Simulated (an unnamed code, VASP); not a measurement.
# Te2Mo: VASP beside the unnamed code

Aim: how closely do two programs agree when they are given the same cell, functional and k mesh?

Calculated with the unnamed code; plane waves, with VASP 6.6.1 beside it; band structure at LDA, DFT+U, band structure at r2SCAN, DFT+U and band structure at r2SCAN, spin-orbit coupling.

### 1. The structure

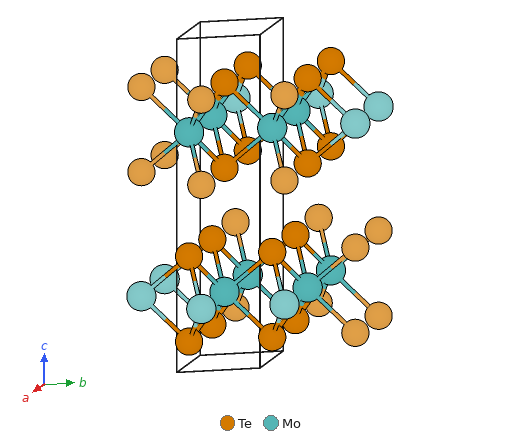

The cell as given, slightly off an axis (tellurium orange, molybdenum teal). 2×2×1 cells are drawn. Some periodic images of atoms are drawn too.

### 2. The unnamed code: band structure, LDA, DFT+U

The unnamed code runs on its default PAW (the set named soft_2) files.

The same path points are solved in both programs, so levels can be compared one by one.

Contents of input.yaml:

```yaml
crystal:
  lattice:
    - [3.5182, 0.0, 0.0]
    - [-1.7591, 3.0468505756, 0.0]
    - [0.0, 0.0, 13.9736]
  atoms:
    - { symbol: Te, position: [0.6666666667, 0.3333333333, 0.3777982746] }
    - { symbol: Te, position: [0.3333333333, 0.6666666667, 0.8777982746] }
    - { symbol: Te, position: [0.6666666667, 0.3333333333, 0.1222017254] }
    - { symbol: Te, position: [0.3333333333, 0.6666666667, 0.6222017254] }
    - { symbol: Mo, position: [0.6666666667, 0.3333333333, 0.75] }
    - { symbol: Mo, position: [0.3333333333, 0.6666666667, 0.25] }
hamiltonian:
  xc: lda
  pseudopotentials: { kind: paw }
  hubbard: { sites: [{ species: Mo, l: d, u_eff: 4.38 }] }
kpoints:
  mp_grid: { grid: [8, 8, 2] }
  band_path:
    path:
      - [0.0, 0.0, 0.0]
      - [0.14286, 0.0, 0.0]
      - [0.28571, 0.0, 0.0]
      - [0.5, 0.0, 0.0]
      - [0.47619, 0.04762, 0.0]
      - [0.40476, 0.19048, 0.0]
      - [0.35714, 0.28571, 0.0]
      - [0.28571, 0.28571, 0.0]
      - [0.19048, 0.19048, 0.0]
      - [0.04762, 0.04762, 0.0]
      - [0.0, 0.0, 0.0]
      - [0.0, 0.0, 0.14286]
      - [0.0, 0.0, 0.35714]
      - [0.0, 0.0, 0.5]
      - [0.14286, 0.0, 0.5]
      - [0.28571, 0.0, 0.5]
      - [0.5, 0.0, 0.5]
      - [0.47619, 0.04762, 0.5]
      - [0.40476, 0.19048, 0.5]
      - [0.35714, 0.28571, 0.5]
      - [0.33333, 0.33333, 0.5]
      - [0.19048, 0.19048, 0.5]
      - [0.09524, 0.09524, 0.5]
      - [0.5, 0.0, 0.5]
      - [0.5, 0.0, 0.35714]
      - [0.5, 0.0, 0.14286]
      - [0.5, 0.0, 0.0]
      - [0.33333, 0.33333, 0.14286]
      - [0.33333, 0.33333, 0.28571]
      - [0.33333, 0.33333, 0.5]
    npoints: 1
scf:
  occupations: { method: gaussian, width: 0.03 }
  n_extra_bands: 9
output:
  forces: true
  stress: true
  eigenvalues: true
  write_density: true
  write_potential: true
  elf: true
  volumetric_format: npy
```

Run with:

```bash
$ dft run input.yaml --threads 4 --pin off --max-ram 9216MiB --backend cpu --events-out ev --progress --plain --runs-dir out
```

Numbers of over 12 decimals in the logs are rounded to 6 here.

The log of the run:

```text
Te: projections on atomic orbitals take those of the free atom [Kr] 4d10 5s2 5p4, of charge +0.00 (hamiltonian.pseudopotentials.projection_atoms); the dataset's partial waves leave at most 7.8e-6 of an orbital's norm unspanned inside its sphere
Mo: projections on atomic orbitals take those of the free atom [Ar 3d10] 4s2 4p6 4d5 5s1, of charge +0.00 (hamiltonian.pseudopotentials.projection_atoms); the dataset's partial waves leave at most 6.0e-6 of an orbital's norm unspanned inside its sphere
scf.n_extra_bands = 9 over 46 filled bands (N_el = 92.0): the run solves 55 bands
Engine: dft, aarch64-unknown-linux-gnu
Pseudopotentials: kind: paw
Pseudopotential: Te, paw, valence charge 16, recommended cutoff 420 eV (normal), Te.paw
Pseudopotential: Mo, paw, valence charge 14, recommended cutoff 420 eV (normal), Mo.paw
Functional definition: SPW92
  exchange = slater_x
  correlation = pw_c
Crystal: 6 atoms, lattice volume = 149.789 Å³
Basis set: ecut = 420 eV, 2909 PW (Γ)
Bands: 55, of which v1, the nominal top of the filled ones, is band 46 counted from 1 (45 counted from 0)
Symmetry: 24 space group operations
Space group: P63/mmc (ITA 194), of the structure as read, at distance tolerance 5.3e-5 Å
k-points: 20 of 128
Non-local potential: Te, projectors of the file, l = 0: 2, l = 1: 2, l = 2: 2, l = 3: 2
Non-local potential: Mo, projectors of the file, l = 0: 3, l = 1: 2, l = 2: 2, l = 3: 1
PAW form: soft (Blöchl's): semilocal exchange-correlation on the pseudo side does not see the compensation charge
PAW frozen core: Te, regenerated for the run's functional, and the local potential with it (the file was generated under x = pbe(κ = 0.804, μ = 0.219515), c = pbe(β = 0.066725))
PAW frozen core: Mo, regenerated for the run's functional, and the local potential with it (the file was generated under x = pbe(κ = 0.804, μ = 0.219515), c = pbe(β = 0.066725))
PAW one-centre angular grid: Te, 590 points (default); XC on 64 Gauss nodes
PAW one-centre angular grid: Mo, 590 points (default); XC on 64 Gauss nodes
Initial density: superposition of atomic densities (chi_scale 0.1, normalization cell, long waves of neutral atoms under a Hubbard term (reshape's long-wave potential 0.01 eV rms, cloud 2.92 Å wide))
Initial wavefunctions: pseudopotential atomic-orbital guess
Functional: x = slater, c = lda
SCF iter   1: F=—  HF=-36987.000324 eV  |F-HF|=—  |Δ(HF+E_count)|=         —  Δρ=5.65e-2  dr2=6.76e0  ethr=3.10e-3  ⟨swp⟩=7.9  Hψ=4290  notcnv=0
preconditioner: auto → Resta (q_TF=auto, 2.515 Å⁻¹)  ε∞=6.7  [insulator: Δε(μ)=0.797 eV  Ē_g=7.639 eV  σ=0.030 eV  W_gap=1.00  n_scr=52 (ndim 8)  ℏωp=18.2 eV  f_vac=0.009  D(μ)=0.00/eV (n_scr^D=0)  ε∞_Penn≈6.7]
SCF iter   2: F=—  HF=-36985.684996 eV  |F-HF|=—  |Δ(HF+E_count)|=    1.32e0  Δρ=2.08e-2  dr2=2.41e0  ethr=3.10e-3  ⟨swp⟩=3.0  Hψ=2026  notcnv=0  defer=41
SCF iter   3: F=—  HF=-36985.507987 eV  |F-HF|=—  |Δ(HF+E_count)|=   1.77e-1  Δρ=1.27e-2  dr2=5.31e-1  ethr=2.62e-3  ⟨swp⟩=2.1  Hψ=1287  notcnv=0  defer=41
SCF iter   4: F=—  HF=-36985.406585 eV  |F-HF|=—  |Δ(HF+E_count)|=   1.01e-1  Δρ=1.94e-3  dr2=9.23e-3  ethr=5.78e-4  ⟨swp⟩=2.8  Hψ=1598  notcnv=0  defer=41
SCF iter   5: F=—  HF=-36985.406896 eV  |F-HF|=—  |Δ(HF+E_count)|=   3.11e-4  Δρ=7.55e-4  dr2=1.46e-3  ethr=1.00e-5  ⟨swp⟩=1.9  Hψ=1369  notcnv=0  defer=41
SCF iter   6: F=—  HF=-36985.406776 eV  |F-HF|=—  |Δ(HF+E_count)|=   1.20e-4  Δρ=2.30e-4  dr2=2.86e-4  ethr=1.58e-6  ⟨swp⟩=2.0  Hψ=1411  notcnv=0  defer=41
SCF iter   7: F=—  HF=-36985.406759 eV  |F-HF|=—  |Δ(HF+E_count)|=   1.66e-5  Δρ=5.64e-5  dr2=1.43e-5  ethr=3.11e-7  ⟨swp⟩=2.0  Hψ=1298  notcnv=0  defer=41
SCF iter   8: F=—  HF=-36985.406750 eV  |F-HF|=—  |Δ(HF+E_count)|=   9.68e-6  Δρ=1.52e-5  dr2=7.33e-7  ethr=1.55e-8  ⟨swp⟩=1.9  Hψ=1179  notcnv=0  defer=41
SCF iter   9: F=-36985.406750 eV  HF=-36985.406750 eV  |F-HF|=1.72e-9  |Δ(HF+E_count)|=   1.02e-7  Δρ=2.17e-6  dr2=9.29e-9  ethr=1.09e-10  ⟨swp⟩=16.7  Hψ=7784  notcnv=0
SCF 1 converged in 9 iterations: F = -36985.406750 eV  dr2 = 9.29e-9
  greatest PAW one-centre occupation: 0.999 electrons in one spin orbital (limit 2), on the Te atom at site 3 (counted from 0), in its partial waves of l = 2
NSCF: frozen V_eff on 30 k-points
SCF converged after 9 iterations
Free energy (F): -36985.406750 eV
Harris-Foulkes:  -36985.406750 eV  (|F-HF|=1.72e-9)
Internal energy: -36985.406750 eV  (E = F + TS)
E sigma→0 (E₀):  -36985.406750 eV
Fermi energy:    12.449416 eV
--- Per-component energies (eV) ---
  E_band       = -1168.371463
  E_kinetic    = 1616.713394
  E_local      = -7538.417595  (includes V_loc(G=0)·N_el)
  E_nonlocal   = -919.911180
  E_hartree    = 4192.299864
  E_xc         = -862.689880
  E_vxc        = -880.032737  (∫ρ·V_xc dr)
  E_hubbard    = 10.792213  (on-site DFT+U / exact-exchange correction)
  E_vhub       = -2.742238  (the Hubbard potential's part of the band-sum identity)
  E_paw        = -24221.534785  (= ΣΔE_a)
  E_vpaw       = -1828.581625  (= ΣTr[D̂ρ^β])
  E_aug_tail   = -0.000657  (compensation charges beyond the density's cutoff)
  E_ewald      = -9266.318401
  E_core_change = 3.660277  (= ΣΔE_core)
  E_smearing   = -0.000000  (= −TS)
  E_closure    = 0.000000  (closes the sum)
  Σ components = -36985.406750   (vs F -36985.406750, Δ=0.00e0)
--- Forces (eV/Å), atoms counted from 1 ---
  atom   1  Te    -0.00000000    -0.00000000    -0.14044168
  atom   2  Te    -0.00000000     0.00000000    -0.14044168
  atom   3  Te     0.00000000    -0.00000000     0.14044168
  atom   4  Te    -0.00000000     0.00000000     0.14044168
  atom   5  Mo     0.00000000    -0.00000000     0.00000000
  atom   6  Mo    -0.00000000     0.00000000     0.00000000
  max |Σ_I F_I| component: 1.16e-17 eV/Å
--- Stress (GPa, compression-positive) ---
       -2.877528      -0.000000       0.000000
        0.000000      -2.877528       0.000000
        0.000000       0.000000      -2.010242
  P = ⅓ Tr σ = -2.5884 GPa (-25.884 kbar)
--- Band table (eV; the first three rows and the last of 20) ---
  k-point 0: bands = [... 42 lower, 11.0799, 11.0799, 11.8358, 12.0041, 15.0353, 15.0353, 15.1565, 15.1565, ... 5 higher]
  k-point 1: bands = [... 42 lower, 11.0631, 11.0631, 11.9597, 11.9597, 15.0703, 15.0703, 15.0703, 15.0703, ... 5 higher]
  k-point 2: bands = [... 42 lower, 10.9475, 11.0223, 11.7621, 12.0418, 14.3614, 14.4539, 14.4880, 14.5173, ... 5 higher]
  k-point 19: bands = [... 42 lower, 10.2200, 10.2200, 11.7229, 11.7229, 13.0139, 13.0139, 13.9075, 13.9075, ... 5 higher]
Occupation matrices written to <dir>
```

It took 4.9 s on 4 threads of Arm Neoverse V2, shared host; peak memory 0.67 GiB; 19 s of CPU time.

(Part 1 of 4 ends here.)

[Lines on the potential files, build, host, timing and source positions are cut from VASP's logs without a mark.]

[Logs are printed without paths, hosts, clocks, repeated set-up lines and the standing remarks that a program may print on its own settings, such as how far it seeks lower states.]

[Hosts, paths, dates, database ids (printed as entryN), source tags and the programs' standing remarks are cut or masked in the printed files.]
